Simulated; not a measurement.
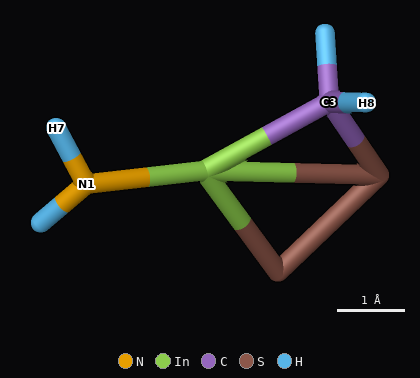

**Figure 1.** The input geometry (stick view, seen at a tilt; atoms are numbered from 1 in the order of the input). Sticks mark near contacts.

Molecular dynamics of CH4InNS2 (part 1 of 3)

System: CH4InNS2.
Method: RKS PBE-d3bj/def2-SVP.

The geometry comes from this level: PBE0-D4/def2-TZVP. Figures and captions count atoms from 1; the log counts them from 0 in places.

The input:
```yaml
crystal:
  periodic: [false, false, false]
  atoms:
    - {symbol: N, position_ang: [-0.800735, 1.176763, 1.919561]}
    - {symbol: In, position_ang: [-0.287423, 0.298113, 0.191696]}
    - {symbol: C, position_ang: [0.973325, -1.115296, -0.841055]}
    - {symbol: S, position_ang: [0.115015, -1.037331, -2.430174]}
    - {symbol: S, position_ang: [-1.482342, 0.235973, -1.906381]}
    - {symbol: H, position_ang: [-1.398605, 1.987601, 1.839035]}
    - {symbol: H, position_ang: [-0.055708, 1.379186, 2.571022]}
    - {symbol: H, position_ang: [0.920138, -2.113790, -0.402759]}
    - {symbol: H, position_ang: [2.016346, -0.811208, -0.940944]}
basis:
  gaussian: {orbitals: def2-SVP}
hamiltonian: {xc: {name: PBE}, dispersion: d3bj}
md: {timestep: 1 fs, n_steps: 50, ensemble: nvt_langevin, temperature: 700, initial_velocities: maxwell_boltzmann, friction: 0.01, seed: 765}
```

Hardware: 4 threads of Arm Neoverse V2, 23 GiB of memory available, shared host.

Launched with:
```bash
dft run in.yaml --threads 4 --pin off --events-out ev --progress --plain --max-ram 10444MiB
```

The program's output:
```
Functional definition: PBE
  name "PBE"
  cite "Perdew, Burke & Ernzerhof, Phys. Rev. Lett. 77, 3865 (1996) doi:10.1103/PhysRevLett.77.3865"
  parent pbe
  parameter kappa = 0.804
  parameter beta = 0.06672455060314922
  exchange = pbe_x(kappa = kappa, mu = beta*pi^2/3)
  correlation = pbe_c(beta = beta)
1288 factors; their error is unknown
mean field evaluation 1: about -29399.6880 eV, gradient 8.3e1 eV
mean field evaluation 2: about -29332.8563 eV, gradient 1.5e2 eV
mean field evaluation 4: about -29414.6170 eV, gradient 1.9e1 eV
mean field evaluation 8: about -29415.7171 eV, gradient 3.6e-1 eV
mean field evaluation 16: about -29415.6547 eV, gradient 7.3e-4 eV
mean field -29415.65470961 eV, -1081.0053719312 hartree, gradient 2.4e-5 eV, S^2 0.000000; 0 other end points of the search recorded, 0 dependent functions left out
the calculation of the forces begins
reference -29415.65475329 eV, -1081.0053735366 hartree; 35, 35 occupied and 75, 75 virtual orbitals, 1288 factors
md step     0: t =     0.00 fs  T =   622.2 K  F+E_penalty+E_count = -29415.90535383 eV  E_kin = 0.723856 eV  (31 SCF iters)
these checks for a lower state are left out or cut short: starts, cluster_reference, orbital_swaps, neighbouring_geometries, increment
1288 factors; their error is unknown
mean field -29415.66187703 eV, -1081.0056353291 hartree, gradient 2.6e-5 eV, S^2 0.000000; 0 other end points of the search recorded, 0 dependent functions left out
the calculation of the forces begins
reference -29415.66192074 eV, -1081.0056369354 hartree; 35, 35 occupied and 75, 75 virtual orbitals, 1288 factors
md step     1: t =     1.00 fs  T =   596.1 K  F+E_penalty+E_count = -29415.91222106 eV  E_kin = 0.693410 eV  (30 SCF iters, 3 dispersion substeps)
[... from here on the SCF iterations and repeated set-up lines of each step are left out, up to the last step ...]
md step     2: t =     2.00 fs  T =   566.2 K  F+E_penalty+E_count = -29415.88651360 eV  E_kin = 0.658630 eV  (31 SCF iters, 3 dispersion substeps)
md step     3: t =     3.00 fs  T =   506.3 K  F+E_penalty+E_count = -29415.84388933 eV  E_kin = 0.588952 eV  (31 SCF iters, 3 dispersion substeps)
md step     4: t =     4.00 fs  T =   490.9 K  F+E_penalty+E_count = -29415.80706047 eV  E_kin = 0.571055 eV  (31 SCF iters, 3 dispersion substeps)
md step     5: t =     5.00 fs  T =   517.8 K  F+E_penalty+E_count = -29415.78113519 eV  E_kin = 0.602406 eV  (32 SCF iters, 3 dispersion substeps)
md step     6: t =     6.00 fs  T =   461.7 K  F+E_penalty+E_count = -29415.76927066 eV  E_kin = 0.537143 eV  (32 SCF iters, 3 dispersion substeps)
md step     7: t =     7.00 fs  T =   449.2 K  F+E_penalty+E_count = -29415.76475520 eV  E_kin = 0.522603 eV  (32 SCF iters, 3 dispersion substeps)
md step     8: t =     8.00 fs  T =   519.7 K  F+E_penalty+E_count = -29415.76711236 eV  E_kin = 0.604626 eV  (33 SCF iters, 3 dispersion substeps)
md step     9: t =     9.00 fs  T =   477.1 K  F+E_penalty+E_count = -29415.79234342 eV  E_kin = 0.554987 eV  (33 SCF iters, 3 dispersion substeps)
md step    10: t =    10.00 fs  T =   527.9 K  F+E_penalty+E_count = -29415.81133356 eV  E_kin = 0.614084 eV  (33 SCF iters, 3 dispersion substeps)
md step    11: t =    11.00 fs  T =   481.0 K  F+E_penalty+E_count = -29415.80097634 eV  E_kin = 0.559593 eV  (32 SCF iters, 3 dispersion substeps)
md step    12: t =    12.00 fs  T =   461.7 K  F+E_penalty+E_count = -29415.80692273 eV  E_kin = 0.537087 eV  (33 SCF iters, 3 dispersion substeps)
md step    13: t =    13.00 fs  T =   475.8 K  F+E_penalty+E_count = -29415.82985188 eV  E_kin = 0.553485 eV  (33 SCF iters, 3 dispersion substeps)
md step    14: t =    14.00 fs  T =   534.3 K  F+E_penalty+E_count = -29415.83752541 eV  E_kin = 0.621534 eV  (33 SCF iters, 3 dispersion substeps)
md step    15: t =    15.00 fs  T =   495.3 K  F+E_penalty+E_count = -29415.80667388 eV  E_kin = 0.576223 eV  (33 SCF iters, 3 dispersion substeps)
md step    16: t =    16.00 fs  T =   432.4 K  F+E_penalty+E_count = -29415.75468865 eV  E_kin = 0.502989 eV  (33 SCF iters, 3 dispersion substeps)
md step    17: t =    17.00 fs  T =   378.6 K  F+E_penalty+E_count = -29415.72851833 eV  E_kin = 0.440387 eV  (33 SCF iters, 3 dispersion substeps)
md step    18: t =    18.00 fs  T =   412.4 K  F+E_penalty+E_count = -29415.73963186 eV  E_kin = 0.479808 eV  (33 SCF iters, 3 dispersion substeps)
md step    19: t =    19.00 fs  T =   431.1 K  F+E_penalty+E_count = -29415.75832751 eV  E_kin = 0.501494 eV  (32 SCF iters, 3 dispersion substeps)
md step    20: t =    20.00 fs  T =   432.6 K  F+E_penalty+E_count = -29415.74090577 eV  E_kin = 0.503283 eV  (33 SCF iters, 3 dispersion substeps)
md step    21: t =    21.00 fs  T =   453.7 K  F+E_penalty+E_count = -29415.70107538 eV  E_kin = 0.527774 eV  (33 SCF iters, 3 dispersion substeps)
md step    22: t =    22.00 fs  T =   431.5 K  F+E_penalty+E_count = -29415.67897333 eV  E_kin = 0.502029 eV  (32 SCF iters, 3 dispersion substeps)
md step    23: t =    23.00 fs  T =   460.1 K  F+E_penalty+E_count = -29415.69680515 eV  E_kin = 0.535269 eV  (33 SCF iters, 3 dispersion substeps)
md step    24: t =    24.00 fs  T =   507.8 K  F+E_penalty+E_count = -29415.71292761 eV  E_kin = 0.590698 eV  (32 SCF iters, 3 dispersion substeps)
md step    25: t =    25.00 fs  T =   493.0 K  F+E_penalty+E_count = -29415.69148913 eV  E_kin = 0.573485 eV  (33 SCF iters, 3 dispersion substeps)
md step    26: t =    26.00 fs  T =   414.4 K  F+E_penalty+E_count = -29415.65341186 eV  E_kin = 0.482104 eV  (32 SCF iters, 3 dispersion substeps)
md step    27: t =    27.00 fs  T =   388.9 K  F+E_penalty+E_count = -29415.63154563 eV  E_kin = 0.452401 eV  (32 SCF iters, 3 dispersion substeps)
md step    28: t =    28.00 fs  T =   409.2 K  F+E_penalty+E_count = -29415.64547316 eV  E_kin = 0.476070 eV  (32 SCF iters, 3 dispersion substeps)
md step    29: t =    29.00 fs  T =   389.5 K  F+E_penalty+E_count = -29415.67775598 eV  E_kin = 0.453079 eV  (32 SCF iters, 3 dispersion substeps)
md step    30: t =    30.00 fs  T =   415.6 K  F+E_penalty+E_count = -29415.69854498 eV  E_kin = 0.483495 eV  (32 SCF iters, 3 dispersion substeps)
md step    31: t =    31.00 fs  T =   456.6 K  F+E_penalty+E_count = -29415.69606951 eV  E_kin = 0.531163 eV  (32 SCF iters, 3 dispersion substeps)
md step    32: t =    32.00 fs  T =   449.8 K  F+E_penalty+E_count = -29415.69965232 eV  E_kin = 0.523244 eV  (33 SCF iters, 3 dispersion substeps)
md step    33: t =    33.00 fs  T =   519.5 K  F+E_penalty+E_count = -29415.73545550 eV  E_kin = 0.604393 eV  (32 SCF iters, 3 dispersion substeps)
md step    34: t =    34.00 fs  T =   615.2 K  F+E_penalty+E_count = -29415.77478670 eV  E_kin = 0.715717 eV  (33 SCF iters, 3 dispersion substeps)
md step    35: t =    35.00 fs  T =   600.2 K  F+E_penalty+E_count = -29415.77753527 eV  E_kin = 0.698276 eV  (32 SCF iters, 3 dispersion substeps)
md step    36: t =    36.00 fs  T =   577.7 K  F+E_penalty+E_count = -29415.76453699 eV  E_kin = 0.672005 eV  (32 SCF iters, 3 dispersion substeps)
md step    37: t =    37.00 fs  T =   515.3 K  F+E_penalty+E_count = -29415.76187406 eV  E_kin = 0.599497 eV  (32 SCF iters, 3 dispersion substeps)
md step    38: t =    38.00 fs  T =   557.8 K  F+E_penalty+E_count = -29415.77285750 eV  E_kin = 0.648948 eV  (32 SCF iters, 3 dispersion substeps)
md step    39: t =    39.00 fs  T =   550.4 K  F+E_penalty+E_count = -29415.78240013 eV  E_kin = 0.640279 eV  (32 SCF iters, 3 dispersion substeps)
md step    40: t =    40.00 fs  T =   479.6 K  F+E_penalty+E_count = -29415.77913213 eV  E_kin = 0.557974 eV  (31 SCF iters, 3 dispersion substeps)
md step    41: t =    41.00 fs  T =   456.3 K  F+E_penalty+E_count = -29415.78032729 eV  E_kin = 0.530839 eV  (31 SCF iters, 3 dispersion substeps)
md step    42: t =    42.00 fs  T =   456.8 K  F+E_penalty+E_count = -29415.77457037 eV  E_kin = 0.531386 eV  (32 SCF iters, 3 dispersion substeps)
md step    43: t =    43.00 fs  T =   440.5 K  F+E_penalty+E_count = -29415.74356481 eV  E_kin = 0.512428 eV  (32 SCF iters, 3 dispersion substeps)
md step    44: t =    44.00 fs  T =   401.1 K  F+E_penalty+E_count = -29415.71678373 eV  E_kin = 0.466643 eV  (31 SCF iters, 3 dispersion substeps)
md step    45: t =    45.00 fs  T =   420.2 K  F+E_penalty+E_count = -29415.72613108 eV  E_kin = 0.488819 eV  (30 SCF iters, 3 dispersion substeps)
md step    46: t =    46.00 fs  T =   416.4 K  F+E_penalty+E_count = -29415.74642732 eV  E_kin = 0.484435 eV  (31 SCF iters, 3 dispersion substeps)
md step    47: t =    47.00 fs  T =   478.6 K  F+E_penalty+E_count = -29415.74778710 eV  E_kin = 0.556723 eV  (31 SCF iters, 3 dispersion substeps)
md step    48: t =    48.00 fs  T =   409.6 K  F+E_penalty+E_count = -29415.72016730 eV  E_kin = 0.476457 eV  (31 SCF iters, 3 dispersion substeps)
md step    49: t =    49.00 fs  T =   388.1 K  F+E_penalty+E_count = -29415.68264741 eV  E_kin = 0.451460 eV  (31 SCF iters, 3 dispersion substeps)
these checks for a lower state are left out or cut short: starts, cluster_reference, orbital_swaps, neighbouring_geometries, increment
1288 factors; their error is unknown
mean field evaluation 416: about -29415.4218 eV, gradient 2.6e-5 eV
mean field -29415.42183370 eV, -1080.9968138994 hartree, gradient 2.6e-5 eV, S^2 0.000000; 0 other end points of the search recorded, 0 dependent functions left out
the calculation of the forces begins
reference -29415.42187725 eV, -1080.9968155001 hartree; 35, 35 occupied and 75, 75 virtual orbitals, 1288 factors
1288 factors; their error is unknown
mean field -29415.42183370 eV, -1080.9968138994 hartree, gradient 2.5e-5 eV, S^2 0.000000; 1 other end points of the search recorded, 0 dependent functions left out
the calculation of the forces begins
reference -29415.42187725 eV, -1080.9968155001 hartree; 35, 35 occupied and 75, 75 virtual orbitals, 1288 factors
md step    50: t =    50.00 fs  T =   353.3 K  F+E_penalty+E_count = -29415.66752413 eV  E_kin = 0.410964 eV  (31 SCF iters, 3 dispersion substeps)
```

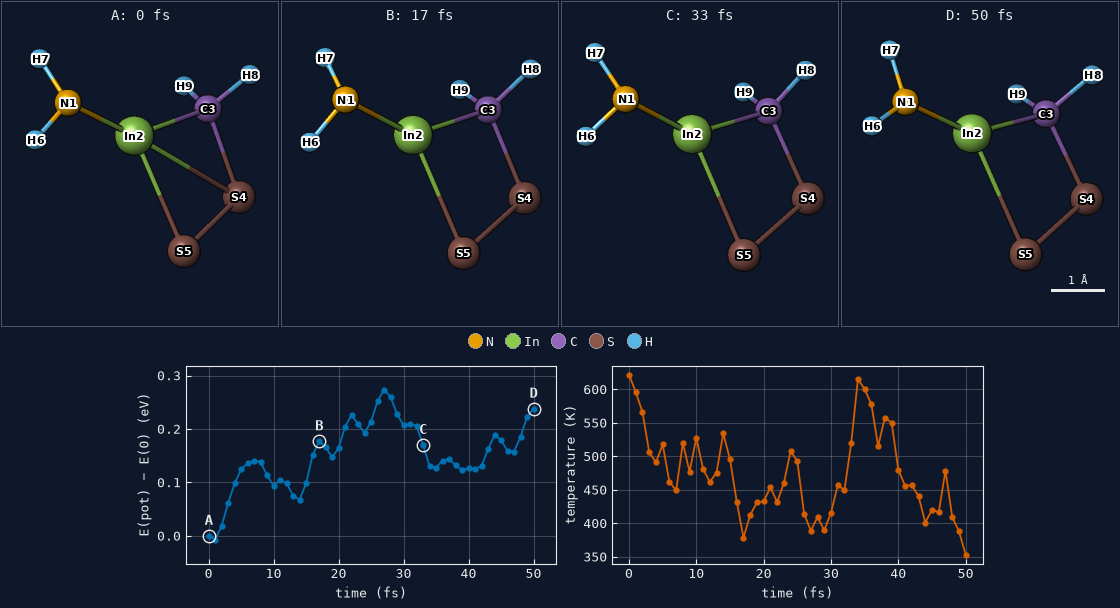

**Figure 2.** Frames of the molecular dynamics (ball-and-stick, seen at a tilt) above the curves, on which the letters mark them. The trajectory kept here has 51 frames over 50 fs. The temperature starts at 622 K, ranges from 353 to 622 K and averages 464 K over the second half. The potential energy ends 0.238 eV above its first value. After an unweighted best fit of the last frame on the first, the root-mean-square displacement is 0.16 Å, and H6 has moved furthest (0.28 Å).

```
Total energy: -29415.66756768 eV, -1081.0058444568 hartree
Atom 0 at    -0.698676     1.470364     1.817555 Å, force     0.912705    -0.950716     0.996276 eV/Å
Atom 1 at    -0.256712     0.343891     0.224219 Å, force    -0.383220    -0.369001    -1.462940 eV/Å
Atom 2 at     0.751717    -1.363798    -0.769632 Å, force     0.617130    -1.780612     0.989776 eV/Å
Atom 3 at    -0.029847    -1.408070    -2.402446 Å, force    -0.044501     0.346764     0.101729 eV/Å
Atom 4 at    -1.244681     0.326043    -2.139846 Å, force    -0.160416     0.446728     0.336313 eV/Å
Atom 5 at    -1.172647     2.339899     1.966193 Å, force    -0.564886     0.850241    -0.401257 eV/Å
Atom 6 at    -0.082325     1.305472     2.629299 Å, force    -0.192655     0.032409    -0.219185 eV/Å
Atom 7 at     0.535303    -2.409624    -0.276882 Å, force     0.528868     1.602339    -0.386352 eV/Å
Atom 8 at     1.872929    -1.188114    -0.819882 Å, force    -0.713024    -0.178152     0.045640 eV/Å
Dipole moment:     0.385894     0.203663     0.996752 e Å
```

Trajectory as extended XYZ (Å, eV, eV/Å), 51 frames, from step=0 to step=50:
```
9
Properties=species:S:1:pos:R:3:forces:R:3 step=0 time_fs=0.0 energy=-29415.90535 temperature=622.2
N    -0.8007    1.1768    1.9196   -0.2843  -0.4025   0.1765
In   -0.2874    0.2981    0.1917    0.2197   0.0928   0.1979
C     0.9733   -1.1153   -0.8411   -0.1224   0.0380  -0.0559
S     0.1150   -1.0373   -2.4302    0.3865  -0.4723  -0.7113
S    -1.4823    0.2360   -1.9064   -0.8566   0.4303  -0.2504
H    -1.3986    1.9876    1.8390   -0.4085   0.5437  -0.0590
H    -0.0557    1.3792    2.5710    0.5095   0.1285   0.4404
H     0.9201   -2.1138   -0.4028   -0.0319  -0.5435   0.2838
H     2.0163   -0.8112   -0.9409    0.5879   0.1849  -0.0221
9
Properties=species:S:1:pos:R:3:forces:R:3 step=1 time_fs=1.0 energy=-29415.91222 temperature=596.1
N    -0.8097    1.1791    1.9270    0.6134  -0.3418   0.8480
In   -0.2867    0.2998    0.1917    0.1553   0.1256   0.2500
C     0.9681   -1.1203   -0.8479    0.4501   0.2126   0.1355
S     0.1117   -1.0464   -2.4287    0.3843  -0.4316  -0.7871
S    -1.4783    0.2387   -1.9092   -0.8532   0.4397  -0.2743
H    -1.3562    2.0222    1.8560   -0.5842   0.7093  -0.2041
H    -0.0260    1.3964    2.5653   -0.1567  -0.1691  -0.1624
H     0.9098   -2.1181   -0.4063    0.0096  -0.5077   0.2802
H     2.0282   -0.7950   -0.9080   -0.0186  -0.0370  -0.0858
9
Properties=species:S:1:pos:R:3:forces:R:3 step=2 time_fs=2.0 energy=-29415.88651 temperature=566.2
N    -0.8184    1.1811    1.9350    1.0864   0.0985   1.2853
In   -0.2857    0.3015    0.1918    0.0994   0.1593   0.2934
C     0.9639   -1.1247   -0.8541    0.9539   0.2445   0.4001
S     0.1083   -1.0555   -2.4279    0.3871  -0.3837  -0.8337
S    -1.4748    0.2418   -1.9125   -0.8365   0.4426  -0.2912
H    -1.3185    2.0612    1.8698   -0.4971   0.4652  -0.3027
H    -0.0020    1.4119    2.5626   -0.6730  -0.4332  -0.5770
H     0.8970   -2.1253   -0.4063    0.0669  -0.3311   0.2128
H     2.0417   -0.7806   -0.8744   -0.5871  -0.2621  -0.1869
9
Properties=species:S:1:pos:R:3:forces:R:3 step=3 time_fs=3.0 energy=-29415.84389 temperature=506.3
N    -0.8259    1.1832    1.9428    1.1910   0.7599   1.4711
In   -0.2846    0.3032    0.1919    0.0564   0.1710   0.3143
C     0.9610   -1.1295   -0.8606    1.2281   0.0521   0.7587
S     0.1051   -1.0648   -2.4278    0.3815  -0.3287  -0.8640
S    -1.4719    0.2454   -1.9166   -0.8015   0.4362  -0.2988
H    -1.2856    2.1019    1.8778   -0.2861  -0.0655  -0.3577
H     0.0137    1.4234    2.5599   -0.9561  -0.6196  -0.7758
H     0.8854   -2.1386   -0.4044    0.1314   0.0188   0.0679
H     2.0500   -0.7697   -0.8429   -0.9447  -0.4242  -0.3157
9
Properties=species:S:1:pos:R:3:forces:R:3 step=4 time_fs=4.0 energy=-29415.80706 temperature=490.9
N    -0.8320    1.1861    1.9502    0.9583   1.3862   1.3530
In   -0.2837    0.3051    0.1919    0.0168   0.1611   0.3169
C     0.9596   -1.1343   -0.8665    1.2469  -0.3512   1.1505
S     0.1020   -1.0749   -2.4289    0.3637  -0.2646  -0.8544
S    -1.4703    0.2492   -1.9210   -0.7410   0.4125  -0.2992
H    -1.2563    2.1408    1.8806   -0.1016  -0.6595  -0.3856
H     0.0170    1.4304    2.5521   -0.8786  -0.6964  -0.6943
H     0.8783   -2.1578   -0.3989    0.1904   0.5121  -0.1477
H     2.0500   -0.7631   -0.8168   -1.0550  -0.5002  -0.4391
9
Properties=species:S:1:pos:R:3:forces:R:3 step=5 time_fs=5.0 energy=-29415.78114 temperature=517.8
N    -0.8372    1.1908    1.9587    0.5175   1.8054   0.9617
In   -0.2827    0.3071    0.1920   -0.0316   0.1458   0.3297
C     0.9598   -1.1392   -0.8707    1.0592  -0.7414   1.4472
S     0.0990   -1.0855   -2.4306    0.3586  -0.2016  -0.8013
S    -1.4691    0.2528   -1.9257   -0.6663   0.3793  -0.2899
H    -1.2270    2.1764    1.8786   -0.0103  -1.1462  -0.3903
H     0.0125    1.4337    2.5372   -0.4913  -0.6727  -0.3802
H     0.8786   -2.1757   -0.3931    0.2002   0.8945  -0.3219
H     2.0433   -0.7651   -0.7933   -0.9360  -0.4632  -0.5550
```

The run behind this (9 atoms in its input) needed 53 s on 4 threads of Arm Neoverse V2. The machine was shared, so the time is rough. The program was a development build.
